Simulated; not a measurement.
# LuSb: elastic constants, part 2 of 2

The task, for LuSb: find the equilibrium cell, relax to small forces and stress and compute the elastic constants.

DFT r2SCAN, scalar-relativistic, plane waves, PAW.

## 5. Strained cells: the elastic tensor

Contents of input.yaml:

```yaml
crystal:
  lattice:
    - [0.0, 3.0371682754, 3.0371682754]
    - [3.0371682754, 0.0, 3.0371682754]
    - [3.0371682754, 3.0371682754, 0.0]
  atoms:
    - { symbol: Lu, position: [0.0, 0.0, 0.0] }
    - { symbol: Sb, position: [0.5, 0.5, 0.5] }
basis:
  ecutwfc: 500
kpoints:
  mp_grid: { grid: [12, 12, 12] }
hamiltonian:
  xc: r2scan
scf:
  occupations: { method: fermi_dirac, width: 0.15 }
output:
  forces: true
  stress: true
  eigenvalues: true
elastic:
  mode: relaxed_ion
  amplitude: 0.005
```

Run with:

```sh
$ dft run input.yaml --threads 1 --pin off --max-ram 2560MiB --backend cpu --events-out ev --progress --plain --runs-dir out
```

The program printed:

```text
Warning: RAYON_NUM_THREADS=1 ignored (pool sized by the plan → 1); use --threads N
band count auto-derived: 26, from the close of a first SCF at 24 (N_el = 40.0; filled up to band 20; 24 by the electrons, moments and atoms)
Engine: dft, x86_64-unknown-linux-gnu
Pseudopotentials: kind: paw
Pseudopotential: Lu, paw, valence charge 25, recommended cutoff 500 eV (meta_gga), Lu.paw
Pseudopotential: Sb, paw, valence charge 15, recommended cutoff 500 eV (meta_gga), Sb.paw
Functional definition: r2SCAN
  parameter k0 = 0.174
  parameter k1 = 0.065
  parameter a1 = 4.9479
  exchange = r2scan_x(k0 = k0, k1 = k1, a1 = a1)
  correlation = r2scan_c
Crystal: 2 atoms, lattice volume = 56.032 Å³
Basis set: ecut = 500 eV, 1411 PW (Γ), exchange–correlation on 128×128×128 points (64 copies of the dense FFT grid, shifted against one another)
Bands: 24, of which v1, the nominal top of the filled ones, is band 20 counted from 1 (19 counted from 0)
Symmetry: 48 space group operations
Space group: Fm-3m (ITA 225), of the structure as read, at distance tolerance 3.8e-5 Å
k-points: 72 of 1728
Non-local potential: Lu, projectors of the file, l = 0: 3, l = 1: 2, l = 2: 2, l = 3: 3
Non-local potential: Sb, projectors of the file, l = 0: 2, l = 1: 2, l = 2: 2, l = 3: 2
PAW form: soft (Blöchl's): semilocal exchange-correlation on the pseudo side does not see the compensation charge
PAW frozen core: Lu, regenerated for the run's functional (the file was generated under x = pbe(κ = 0.804, μ = 0.2195149727645171), c = pbe(β = 0.06672455060314922))
PAW frozen core: Sb, regenerated for the run's functional (the file was generated under x = pbe(κ = 0.804, μ = 0.2195149727645171), c = pbe(β = 0.06672455060314922))
PAW one-centre angular grid: Lu, 974 points (default); XC on 160 Gauss nodes
PAW one-centre angular grid: Sb, 590 points (default); XC on 160 Gauss nodes
Initial density: superposition of atomic densities (neutral atoms: chi_scale 0, normalization atom), corrected by the library's trained network
Initial wavefunctions: pseudopotential atomic-orbital guess
Functional: x = r2scan, c = r2scan; τ floored in thin density (d = 2e-4 eV/Å³)
SCF iter   1: F=—  HF=-21245.274668 eV  |F-HF|=—  |Δ(HF+E_count)|=         —  Δρ=7.12e-3  dr2=1.88e-2  dr2_τ=1.33e-2  ethr=1.77e-3  ⟨swp⟩=5.4  Hψ=7265  notcnv=0
preconditioner: auto → Kerker (q_TF=auto, 2.579 Å⁻¹)  [metal: Δε(μ)=0.084 eV  Ē_g=18.301 eV  σ=0.150 eV  W_gap=0.14  n_scr=14 (ndim 8)  ℏωp=30.6 eV  f_vac=0.000  D(μ)=0.24/eV (n_scr^D=0)]
SCF iter   2: F=—  HF=-21245.284935 eV  |F-HF|=—  |Δ(HF+E_count)|=   1.03e-2  Δρ=5.22e-3  dr2=1.38e-2  dr2_τ=2.38e-3  ethr=4.69e-5  ⟨swp⟩=2.0  Hψ=4032  notcnv=0
SCF iter   3: F=—  HF=-21245.278421 eV  |F-HF|=—  |Δ(HF+E_count)|=   6.51e-3  Δρ=3.23e-3  dr2=6.14e-3  dr2_τ=1.89e-4  ethr=3.45e-5  ⟨swp⟩=2.0  Hψ=2999  notcnv=0
SCF iter   4: F=—  HF=-21245.278473 eV  |F-HF|=—  |Δ(HF+E_count)|=   5.19e-5  Δρ=6.31e-4  dr2=9.22e-5  dr2_τ=1.36e-5  ethr=1.53e-5  ⟨swp⟩=2.0  Hψ=3437  notcnv=0
SCF iter   5: F=—  HF=-21245.278465 eV  |F-HF|=—  |Δ(HF+E_count)|=   8.06e-6  Δρ=1.57e-4  dr2=9.01e-6  dr2_τ=2.92e-7  ethr=2.30e-7  ⟨swp⟩=2.0  Hψ=3182  notcnv=0
SCF iter   6: F=—  HF=-21245.278474 eV  |F-HF|=—  |Δ(HF+E_count)|=   8.72e-6  Δρ=4.18e-5  dr2=1.09e-6  dr2_τ=4.51e-8  ethr=2.25e-8  ⟨swp⟩=2.0  Hψ=3192  notcnv=0
SCF iter   7: F=—  HF=-21245.278474 eV  |F-HF|=—  |Δ(HF+E_count)|=   3.02e-7  Δρ=2.14e-5  dr2=2.64e-7  dr2_τ=1.23e-8  ethr=2.72e-9  ⟨swp⟩=2.0  Hψ=3173  notcnv=0
SCF iter   8: F=-21245.278474 eV  HF=-21245.278474 eV  |F-HF|=2.51e-10  |Δ(HF+E_count)|=   1.47e-7  Δρ=9.08e-6  dr2=6.61e-8  dr2_τ=1.09e-9  ethr=2.50e-10  ⟨swp⟩=6.0  Hψ=8331  notcnv=0
SCF 1, on 24 bands, converged in 8 iterations: F = -21245.278474 eV; the run's SCF on all bands comes behind
Bands: 26, of which v1, the nominal top of the filled ones, is band 20 counted from 1 (19 counted from 0)
Initial density: handed on by an earlier stage of this run
iter 1 solved again at ethr=1.43e-7 eV; its pass at ethr=3.10e-3 eV (dr2=5.73e-5 eV) is discarded
SCF iter   1: F=—  HF=-21245.278473 eV  |F-HF|=—  |Δ(HF+E_count)|=         —  Δρ=9.20e-6  dr2=6.46e-8  dr2_τ=1.10e-9  ethr=1.43e-7  ⟨swp⟩=3.1  Hψ=13291  notcnv=0
preconditioner: auto → Kerker (q_TF=auto, 2.579 Å⁻¹)  [metal: Δε(μ)=0.082 eV  Ē_g=18.956 eV  σ=0.150 eV  W_gap=0.14  n_scr=14 (ndim 8)  ℏωp=30.6 eV  f_vac=0.000  D(μ)=0.23/eV (n_scr^D=0)]
[... 8 lines left out ...]
SCF 2 converged in 9 iterations: F = -21245.278474 eV  dr2 = 3.20e-14
Initial wavefunctions: those handed on with the density
[... 3 lines left out ...]
SCF 3 converged in 2 iterations: F = -21245.278474 eV  dr2 = 2.45e-14
Crystal: 2 atoms, lattice volume = 55.472 Å³
Symmetry: 16 space group operations
k-points: 163 of 1728
[... 2 lines left out ...]
preconditioner: auto → Kerker (q_TF=auto, 2.584 Å⁻¹)  [metal: Δε(μ)=0.071 eV  Ē_g=18.980 eV  σ=0.150 eV  W_gap=0.12  n_scr=14 (ndim 8)  ℏωp=30.7 eV  f_vac=0.000  D(μ)=0.24/eV (n_scr^D=0)]
[... 12 lines left out ...]
SCF 4 converged in 13 iterations: F = -21245.275515 eV  dr2 = 6.08e-15
Crystal: 2 atoms, lattice volume = 56.592 Å³
Basis set: ecut = 500 eV, 1443 PW (Γ), exchange–correlation on 128×128×128 points (64 copies of the dense FFT grid, shifted against one another)
[... 2 lines left out ...]
preconditioner: auto → Kerker (q_TF=auto, 2.575 Å⁻¹)  [metal: Δε(μ)=0.068 eV  Ē_g=18.930 eV  σ=0.150 eV  W_gap=0.11  n_scr=14 (ndim 8)  ℏωp=30.4 eV  f_vac=0.000  D(μ)=0.23/eV (n_scr^D=0)]
[... 10 lines left out ...]
SCF 5 converged in 11 iterations: F = -21245.275771 eV  dr2 = 8.31e-15
Crystal: 2 atoms, lattice volume = 56.312 Å³
Basis set: ecut = 500 eV, 1435 PW (Γ), exchange–correlation on 128×128×128 points (64 copies of the dense FFT grid, shifted against one another)
[... 1 line left out ...]
preconditioner: auto → Kerker (q_TF=auto, 2.577 Å⁻¹)  [metal: Δε(μ)=0.075 eV  Ē_g=18.943 eV  σ=0.150 eV  W_gap=0.12  n_scr=14 (ndim 8)  ℏωp=30.5 eV  f_vac=0.000  D(μ)=0.23/eV (n_scr^D=0)]
[... 5 lines left out ...]
SCF 6 converged in 6 iterations: F = -21245.277789 eV  dr2 = 5.50e-15
Crystal: 2 atoms, lattice volume = 55.752 Å³
[... 1 line left out ...]
preconditioner: auto → Kerker (q_TF=auto, 2.581 Å⁻¹)  [metal: Δε(μ)=0.077 eV  Ē_g=18.969 eV  σ=0.150 eV  W_gap=0.13  n_scr=14 (ndim 8)  ℏωp=30.7 eV  f_vac=0.000  D(μ)=0.23/eV (n_scr^D=0)]
[... 4 lines left out ...]
SCF 7 converged in 5 iterations: F = -21245.277746 eV  dr2 = 7.77e-14
Crystal: 2 atoms, lattice volume = 56.031 Å³
Basis set: ecut = 500 eV, 1423 PW (Γ), exchange–correlation on 128×128×128 points (64 copies of the dense FFT grid, shifted against one another)
Symmetry: 8 space group operations
k-points: 280 of 1728
[... 2 lines left out ...]
preconditioner: auto → Kerker (q_TF=auto, 2.579 Å⁻¹)  [metal: Δε(μ)=0.080 eV  Ē_g=18.956 eV  σ=0.150 eV  W_gap=0.13  n_scr=14 (ndim 8)  ℏωp=30.6 eV  f_vac=0.000  D(μ)=0.23/eV (n_scr^D=0)]
[... 11 lines left out ...]
SCF 8 converged in 12 iterations: F = -21245.277921 eV  dr2 = 2.37e-14
[... 2 lines left out ...]
preconditioner: auto → Kerker (q_TF=auto, 2.579 Å⁻¹)  [metal: Δε(μ)=0.078 eV  Ē_g=18.956 eV  σ=0.150 eV  W_gap=0.13  n_scr=14 (ndim 8)  ℏωp=30.6 eV  f_vac=0.000  D(μ)=0.23/eV (n_scr^D=0)]
[... 9 lines left out ...]
SCF 9 converged in 10 iterations: F = -21245.277921 eV  dr2 = 1.07e-14
SCF iter   1: F=—  HF=-21245.278336 eV  |F-HF|=—  |Δ(HF+E_count)|=         —  Δρ=8.72e-7  dr2=1.16e-11  dr2_τ=2.06e-11  ethr=1.00e-12  ⟨swp⟩=10.7  Hψ=55199  notcnv=0
preconditioner: auto → Kerker (q_TF=auto, 2.579 Å⁻¹)  [metal: Δε(μ)=0.081 eV  Ē_g=18.956 eV  σ=0.150 eV  W_gap=0.13  n_scr=14 (ndim 8)  ℏωp=30.6 eV  f_vac=0.000  D(μ)=0.23/eV (n_scr^D=0)]
SCF iter   2: F=—  HF=-21245.278336 eV  |F-HF|=—  |Δ(HF+E_count)|=   4.16e-9  Δρ=4.42e-7  dr2=3.30e-12  dr2_τ=3.19e-11  ethr=2.90e-14 (applied; sched 1.00e-12)  ⟨swp⟩=2.0  Hψ=15086  notcnv=0
SCF iter   3: F=—  HF=-21245.278336 eV  |F-HF|=—  |Δ(HF+E_count)|=   1.66e-9  Δρ=3.06e-8  dr2=4.91e-13  dr2_τ=3.80e-14  ethr=8.26e-15 (applied; sched 1.00e-12)  ⟨swp⟩=2.0  Hψ=12985  notcnv=0
SCF iter   4: F=—  HF=-21245.278336 eV  |F-HF|=—  |Δ(HF+E_count)|=    0.00e0  Δρ=1.91e-8  dr2=2.48e-13  dr2_τ=1.64e-14  ethr=1.23e-15 (applied; sched 1.00e-12)  ⟨swp⟩=2.0  Hψ=12885  notcnv=0
SCF iter   5: F=-21245.278336 eV  HF=-21245.278336 eV  |F-HF|=3.64e-12  |Δ(HF+E_count)|=  3.64e-12  Δρ=7.02e-9  dr2=3.80e-14  dr2_τ=5.09e-15  ethr=1.00e-12  ⟨swp⟩=3.7  Hψ=30753  notcnv=0
SCF 10 converged in 5 iterations: F = -21245.278336 eV  dr2 = 3.80e-14
SCF iter   1: F=—  HF=-21245.278336 eV  |F-HF|=—  |Δ(HF+E_count)|=         —  Δρ=8.72e-7  dr2=1.16e-11  dr2_τ=2.06e-11  ethr=1.00e-12  ⟨swp⟩=10.9  Hψ=57744  notcnv=0
SCF iter   2: F=—  HF=-21245.278336 eV  |F-HF|=—  |Δ(HF+E_count)|=   4.16e-9  Δρ=4.42e-7  dr2=3.29e-12  dr2_τ=3.19e-11  ethr=2.89e-14 (applied; sched 1.00e-12)  ⟨swp⟩=2.0  Hψ=14573  notcnv=0
SCF iter   3: F=—  HF=-21245.278336 eV  |F-HF|=—  |Δ(HF+E_count)|=   1.66e-9  Δρ=3.44e-8  dr2=5.63e-13  dr2_τ=5.45e-14  ethr=8.23e-15 (applied; sched 1.00e-12)  ⟨swp⟩=2.0  Hψ=12985  notcnv=0
SCF iter   4: F=—  HF=-21245.278336 eV  |F-HF|=—  |Δ(HF+E_count)|=    0.00e0  Δρ=1.96e-8  dr2=2.55e-13  dr2_τ=1.75e-14  ethr=1.41e-15 (applied; sched 1.00e-12)  ⟨swp⟩=2.0  Hψ=12885  notcnv=0
SCF iter   5: F=-21245.278336 eV  HF=-21245.278336 eV  |F-HF|=0.00e0  |Δ(HF+E_count)|=  7.28e-12  Δρ=7.82e-9  dr2=5.27e-14  dr2_τ=5.22e-15  ethr=1.00e-12  ⟨swp⟩=3.2  Hψ=30037  notcnv=0
SCF 11 converged in 5 iterations: F = -21245.278336 eV  dr2 = 5.27e-14
SCF converged after 2 iterations
Free energy (F): -21245.278474 eV
Harris-Foulkes:  -21245.278474 eV  (|F-HF|=7.28e-12)
Internal energy: -21245.260149 eV  (E = F + TS)
E sigma→0 (E₀):  -21245.269311 eV
Entropy (-TS):   -0.018325 eV (-9.163 meV/atom)
Fermi energy:    12.436029 eV
--- Per-component energies (eV) ---
  E_band       = -190.452380
  E_kinetic    = 626.383302
  E_local      = -8547.300456  (includes V_loc(G=0)·N_el)
  E_nonlocal   = 934.088960
  E_hartree    = 3657.930002
  E_xc         = -342.720851
  E_vxc        = -395.731674  (∫ρ·V_xc dr)
  E_paw        = -11986.876512  (= ΣΔE_a)
  E_vpaw       = -146.417306  (= ΣTr[D̂ρ^β])
  E_aug_tail   = 0.000013  (compensation charges beyond the density's cutoff)
  E_vtau       = 22.664773  (kinetic-family band-sum trace: ∫τ·v_τ [+ j·A + Jᵃ·Aᵃ] dr)
  E_ewald      = -5587.948166
  E_core_change = 1.183560  (= ΣΔE_core)
  E_smearing   = -0.018325  (= −TS)
  E_closure    = 0.000000  (closes the sum)
  Σ components = -21245.278474   (vs F -21245.278474, Δ=0.00e0)
--- Forces (eV/Å), atoms counted from 1 ---
  atom   1  Lu     0.00000000     0.00000000     0.00000000
  atom   2  Sb     0.00000000    -0.00000000    -0.00000000
  max |Σ_I F_I| component: 1.22e-28 eV/Å
--- Stress (GPa, compression-positive) ---
        0.004449       0.000000      -0.000000
        0.000000       0.004449      -0.000000
        0.000000       0.000000       0.004449
  P = ⅓ Tr σ = 0.0044 GPa (0.044 kbar)
--- Band table (eV; the first three rows and the last of 72) ---
  k-point 0: bands = ["-45.9829", "-16.4587", "-16.4587", "-16.4178", "-16.4178", "-16.4178", "-15.9886", "-15.9886", "-15.9886", "1.4881", "6.8575", "6.8575", "6.8575", "6.8801", "6.9055", "6.9055", "6.9055", "13.0936", "13.0936", "13.0936", "13.7866", "13.7866", "13.7866", "14.4166", "14.4166", "16.7779"]
  k-point 1: bands = ["-45.9828", "-16.4676", "-16.4676", "-16.4187", "-16.4177", "-16.4177", "-15.9917", "-15.9793", "-15.9793", "1.5723", "6.8569", "6.8598", "6.8598", "6.8809", "6.9043", "6.9043", "6.9056", "12.2231", "12.5646", "12.5646", "13.9489", "13.9489", "14.1514", "14.9941", "14.9941", "17.3167"]
  k-point 2: bands = ["-45.9826", "-16.4904", "-16.4904", "-16.4211", "-16.4171", "-16.4171", "-16.0003", "-15.9555", "-15.9555", "1.8173", "6.8556", "6.8664", "6.8664", "6.8830", "6.9010", "6.9010", "6.9058", "10.9185", "11.8295", "11.8295", "14.2261", "14.2261", "14.3711", "16.0673", "16.0673", "18.4603"]
  k-point 71: bands = ["-45.9813", "-16.5357", "-16.4576", "-16.4191", "-16.4191", "-16.4095", "-16.0205", "-16.0205", "-15.9257", "3.3025", "6.8751", "6.8828", "6.8828", "6.8928", "6.8928", "6.8971", "6.9112", "9.4310", "9.4310", "9.5448", "14.9703", "15.1702", "15.1702", "16.7539", "17.1234", "20.5185"]
--- Elastic constants: 2 strain directions × 4 members + reference (group order 48) ---
  dense FFT box of the reference and of every strained cell: 32×32×32
  strains applied: 11, 23; error gains: componentwise 1.00 (the most a stress slope's error grows in a printed constant), spectral 1.73 (1 for all six strains in a standard setting)
  C = ∂σ_k/∂η_j (tension-positive GPa; Voigt order 11 22 33 23 13 12):
       161.778     19.360     19.360      0.000      0.000     -0.000
        19.360    161.778     19.360     -0.000      0.000      0.000
        19.360     19.360    161.778     -0.000     -0.000      0.000
         0.000      0.000      0.000     31.709     -0.000      0.000
         0.000     -0.000     -0.000     -0.000     31.709      0.000
        -0.000      0.000     -0.000     -0.000     -0.000     31.709
  reference stress σ⁰ (GPa):     -0.004     -0.004     -0.004      0.000     -0.000     -0.000
  C* (energy form; C + prestress term) asymmetry max|C*_kj − C*_jk| = 3.553e-15 GPa — a small one proves nothing (zero by symmetry where the batch's group is 432, −43m or m−3m); a large one is finite-difference/SCF noise where every solve meets its electron count
  moduli (Voigt/Reuss/Hill, GPa): K = 66.83/66.83/66.83   G = 47.51/40.75/44.13   E = 108.51   ν = 0.229
  mechanically stable: yes (min eigenvalue of sym C = 31.71 GPa)
  strain η (Voigt 11):  stress-route row diagonal C_11 = 161.78 GPa, energy-path curvature d²(F+E_count+ΔE)/dδ²/Ω₀ = 161.78 GPa
    cells at ±δ against ±2δ: C11 161.86 and 162.09 GPa, apart by 0.14 % of the column's largest entry
         δ    σ_11 (GPa)             F (eV)   n_scf  n_hpsi   n_pw
    -1.000e-2      -1.7226      -21245.2755151      13  120721   1421   relax 0 steps, max|allowed force component| 2.96e-30 eV/Å
    -5.000e-3      -0.8380      -21245.2777458       5   80262   1428   relax 0 steps, max|allowed force component| 8.56e-29 eV/Å
     5.000e-3       0.7805      -21245.2777893       6   82475   1446   relax 0 steps, max|allowed force component| 9.94e-29 eV/Å
     1.000e-2       1.5192      -21245.2757713      11  102447   1454   relax 0 steps, max|allowed force component| 9.94e-29 eV/Å
  strain η (Voigt 23):  stress-route row diagonal C_44 = 31.71 GPa, energy-path curvature d²(F+E_count+ΔE)/dδ²/Ω₀ = 31.71 GPa
    cells at ±δ against ±2δ: C44 31.71 and 31.71 GPa, apart by 0.01 % of the column's largest entry
         δ    σ_23 (GPa)             F (eV)   n_scf  n_hpsi   n_pw
    -1.000e-2      -0.3171      -21245.2779207      12  196446   1436   relax 0 steps, max|allowed force component| 3.90e-29 eV/Å
    -5.000e-3      -0.1585      -21245.2783362       5  134670   1435   relax 0 steps, max|allowed force component| 3.96e-29 eV/Å
     5.000e-3       0.1585      -21245.2783362       5  133366   1435   relax 0 steps, max|allowed force component| 7.21e-29 eV/Å
     1.000e-2       0.3171      -21245.2779207      10  175415   1436   relax 0 steps, max|allowed force component| 8.68e-29 eV/Å
```

It took 11 min on 1 thread of Intel Xeon at 2.50GHz (Skylake/Cascade Lake), shared host; peak memory 0.86 GiB.

What follows for a polycrystal (Hill averages; density 8.794 g/cm³):

| quantity | value |
| --- | --- |
| bulk modulus B | 66.8 GPa |
| shear modulus G | 44.1 GPa |
| B/G | 1.51 |
| universal anisotropy index | 0.83 |
| sound speeds v_l, v_t | 3780, 2240 m/s |
| Debye temperature Θ | 243 K |

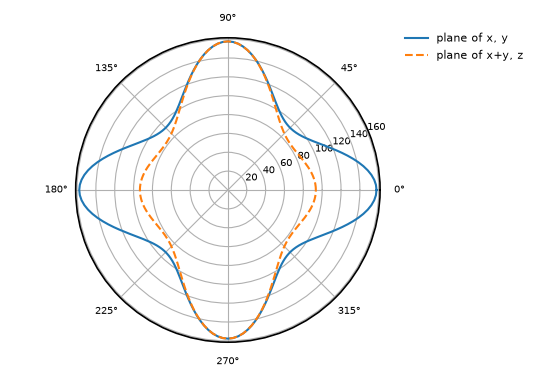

Young's modulus (GPa, as the radius) by direction in planes through the Cartesian axes; the angle runs from the first direction named to the second, and planes that repeat another are left out.

## 6. Results

This closing draws on all 2 parts.

| quantity | value |
| --- | --- |
| relaxed cell (conventional) | a = 6.074 Å, b = 6.074 Å, c = 6.074 Å, α = 90.00°, β = 90.00°, γ = 90.00° |
| space group (0.01 Å) | Fm-3m (No. 225) |
| volume | 28.02 Å³/atom |
| C11, C12, C44 (relaxed-ion) | 162, 19, 32 GPa |
| B, G, E (Hill) (relaxed-ion) | 67, 44, 109 GPa |
| Poisson ratio (relaxed-ion) | 0.23 |
| Debye temperature | 243 K |

What this shows: Relaxation left the volume within 0.5 % of the start. Against the measured lattice constant a of LuSb, 6.06 Å (quoted in “Electronic structure of RSb (R = Y, Ce, Gd, Dy, Ho, Tm, Lu) studied by angle-resolved photoemission spectroscopy”, 2017, arxiv:1704.06237), the calculated 6.074 Å is off by +0.2 %. That is the cell relaxed with r2SCAN, without thermal expansion or zero-point motion. It is stable against strain: the least eigenvalue of C is 32 GPa. B/G = 1.51 lies under 1.75, which by Pugh's rule of thumb suggests brittle behaviour; Young's modulus ranges from about 82 to 158 GPa with direction. The runs treat Lu, Sb without spin-orbit coupling. In a metal such response values depend on mesh and smearing, which were not converged here.
